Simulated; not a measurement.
# Run report: Ta, single-point calculation

System: Ta (Fm-3m, 1 atom in the cell).
Method: DFT PBEsol, scalar-relativistic, plane waves, PAW, no spin polarisation.

The structure derives from an entry of the Crystallography Open Database. It belongs to a series of runs on one base structure; here: strain -0.050 along x and y, -0.050 along z, atoms carried along. Figures and captions count atoms from 1; the log counts them from 0 in places.

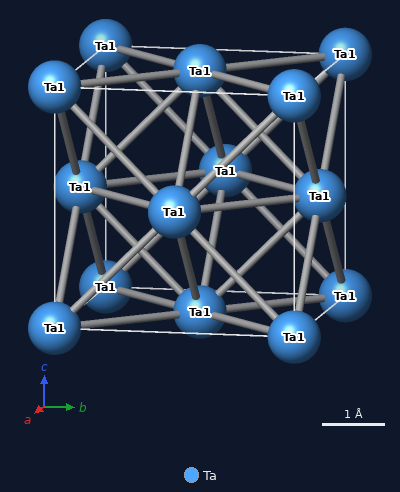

Figure 1. The structure (ball-and-stick view of the cell 4 times as large as that of the calculation, set on its symmetry axes, seen slightly off an axis; atoms are numbered from 1 in the order of the input). An atom can appear more than once, as a periodic image. Near neighbours in the periodic cell (some may lie outside the picture): Ta has 12 Ta at 2.80 Å.

### The input
```yaml
crystal:
  lattice:
    - [0.0, 1.9834054719, 1.9834054719]
    - [1.9834054719, 0.0, 1.9834054719]
    - [1.9834054719, 1.9834054719, 0.0]
  atoms:
    - { symbol: Ta, position: [0.0, 0.0, 0.0] }
basis:
  ecutwfc: 420
kpoints:
  mp_grid: { grid: [24, 24, 24] }
hamiltonian:
  xc: pbesol
scf:
  occupations: { method: gaussian, width: 0.15 }
output:
  forces: true
  stress: true
  eigenvalues: true
```

Machine: 2 threads of AMD EPYC 7571, 32 GiB of memory available, shared host.

Launched with:
```bash
dft run input.yaml --threads 2 --pin off --max-ram 5120MiB --backend cpu --events-out ev --progress --plain --runs-dir out
```

### The program's output
```
Engine: dft, x86_64-unknown-linux-gnu
Pseudopotentials: kind: paw
Pseudopotential: Ta, paw, valence charge 13, recommended cutoff 420 eV (normal), Ta.paw
Functional definition: PBEsol
  exchange = pbesol_x
  correlation = pbesol_c
Crystal: 1 atoms, lattice volume = 15.605 Å³
Basis set: ecut = 420 eV, 307 PW (Γ), exchange–correlation on 40×40×40 points (8 copies of the dense FFT grid, shifted against one another)
Bands: 11, of which v1, the nominal top of the filled ones, is band 7 counted from 1 (6 counted from 0)
Symmetry: 48 space group operations
Space group: Fm-3m (ITA 225), of the structure as read, at distance tolerance 2.5e-5 Å
k-points: 413 of 13824
Non-local potential: Ta, projectors of the file, l = 0: 3, l = 1: 2, l = 2: 2, l = 3: 1
PAW form: soft (Blöchl's): semilocal exchange-correlation on the pseudo side does not see the compensation charge
PAW frozen core: Ta, regenerated for the run's functional, and the local potential with it (the file was generated under x = pbe(κ = 0.804, μ = 0.2195149727645171), c = pbe(β = 0.06672455060314922))
PAW one-centre angular grid: Ta, 590 points (default); XC on 64 Gauss nodes
Initial density: superposition of atomic densities (neutral atoms: chi_scale 0, normalization atom), corrected by the library's trained network
Initial wavefunctions: pseudopotential atomic-orbital guess
Functional: x = pbesol(κ = 0.804, μ = 0.12345679012345678), c = pbesol(β = 0.046)
SCF iter   1: F=—  HF=-9805.941083 eV  |F-HF|=—  |Δ(HF+E_count)|=         —  Δρ=3.63e-3  dr2=1.48e-3  ethr=1.77e-3  ⟨swp⟩=5.2  Hψ=25074  notcnv=0
preconditioner: auto → none  [metal: Δε(μ)=0.007 eV  Ē_g=9.374 eV  σ=0.150 eV  W_gap=0.03  n_scr=0 (ndim 8)  ℏωp=21.0 eV  f_vac=0.000  D(μ)=1.13/eV (n_scr^D=14)]
SCF iter   2: F=—  HF=-9805.940504 eV  |F-HF|=—  |Δ(HF+E_count)|=   5.79e-4  Δρ=1.58e-3  dr2=2.16e-4  ethr=1.14e-5  ⟨swp⟩=1.8  Hψ=8673  notcnv=0
SCF iter   3: F=—  HF=-9805.940488 eV  |F-HF|=—  |Δ(HF+E_count)|=   1.57e-5  Δρ=2.14e-4  dr2=1.98e-6  ethr=1.66e-6  ⟨swp⟩=1.9  Hψ=4891  notcnv=0
SCF iter   4: F=—  HF=-9805.940488 eV  |F-HF|=—  |Δ(HF+E_count)|=   2.79e-8  Δρ=3.10e-5  dr2=3.54e-8  ethr=1.52e-8  ⟨swp⟩=2.1  Hψ=5291  notcnv=0
iter 5 did not close the SCF: its close was put off for the readings that it lacked (scf_convergence_deferred on its scf_iter line)
SCF iter   5: F=-9805.940488 eV  HF=-9805.940488 eV  |F-HF|=9.24e-10  |Δ(HF+E_count)|=   2.69e-8  Δρ=3.12e-6  dr2=1.17e-9  ethr=2.72e-10  ⟨swp⟩=2.4  Hψ=6454  notcnv=0
SCF iter   6: F=-9805.940488 eV  HF=-9805.940488 eV  |F-HF|=1.09e-11  |Δ(HF+E_count)|=  5.60e-10  Δρ=3.85e-7  dr2=1.97e-11  ethr=8.97e-12  ⟨swp⟩=2.4  Hψ=14376  notcnv=0
SCF 1 converged in 6 iterations: F = -9805.940488 eV  dr2 = 1.97e-11
  greatest PAW one-centre occupation: 1.000 electrons in one spin orbital (limit 2), on the Ta atom at site 0 (counted from 0), in its partial waves of l = 0
SCF converged after 6 iterations
Free energy (F): -9805.940488 eV
Harris-Foulkes:  -9805.940488 eV  (|F-HF|=1.09e-11)
Internal energy: -9805.927734 eV  (E = F + TS)
E sigma→0 (E₀):  -9805.934111 eV
Entropy (-TS):   -0.012754 eV (-12.754 meV/atom)
Fermi energy:    22.174563 eV
--- Per-component energies (eV) ---
  E_band       = -61.807013
  E_kinetic    = 372.467513
  E_local      = -467.130525  (includes V_loc(G=0)·N_el)
  E_nonlocal   = 19.290534
  E_hartree    = 168.230898
  E_xc         = -219.097761
  E_vxc        = -206.556098  (∫ρ·V_xc dr)
  E_paw        = -8273.552641  (= ΣΔE_a)
  E_vpaw       = -116.340484  (= ΣTr[D̂ρ^β])
  E_aug_tail   = 0.000160  (compensation charges beyond the density's cutoff)
  E_ewald      = -1406.349559
  E_core_change = 0.213646  (= ΣΔE_core)
  E_smearing   = -0.012754  (= −TS)
  E_closure    = 0.000000  (closes the sum)
  Σ components = -9805.940488   (vs F -9805.940488, Δ=0.00e0)
--- Forces (eV/Å), atoms counted from 1 ---
  atom   1  Ta     0.00000000    -0.00000000    -0.00000000
  max |Σ_I F_I| component: 7.19e-33 eV/Å
--- Stress (GPa, compression-positive) ---
       41.400646       0.000000      -0.000000
        0.000000      41.400646       0.000000
        0.000000       0.000000      41.400646
  P = ⅓ Tr σ = 41.4006 GPa (414.006 kbar)
--- Band table (eV; the first three rows and the last of 413) ---
  k-point 0: bands = ["-45.0112", "-10.7164", "-10.7164", "-10.7164", "13.2819", "22.4481", "22.4481", "22.4481", "26.2861", "26.2861", "34.7280"]
  k-point 1: bands = ["-45.0079", "-10.7520", "-10.7206", "-10.7206", "13.3707", "22.3693", "22.4912", "22.4912", "26.2367", "26.2367", "34.9120"]
  k-point 2: bands = ["-44.9980", "-10.8552", "-10.7330", "-10.7330", "13.6305", "22.1550", "22.6114", "22.6114", "26.1085", "26.1085", "35.4293"]
  k-point 412: bands = ["-44.7424", "-11.9381", "-11.9381", "-11.4183", "18.6068", "20.7983", "20.7983", "24.4387", "30.2978", "34.5532", "34.6122"]
```

### Results in brief

- outcome: converged
- space group (tolerance 0.01 Å): Fm-3m (225)
- electrons treated: 13
- free energy: −9805.9405 eV
- Fermi energy: 22.175 eV
- gap on the k-point mesh: none (metallic)
- pressure: 41.40 GPa
- largest force (length of the vector): under 0.001 eV/Å
- wall time: 5.8 s (CPU time 11 s)
- peak memory: 0.4 GiB

### Remarks

Spin–orbit coupling is left out, which matters for Ta. The cell is under a pressure of 41 GPa at this level, so it is not at its equilibrium volume.
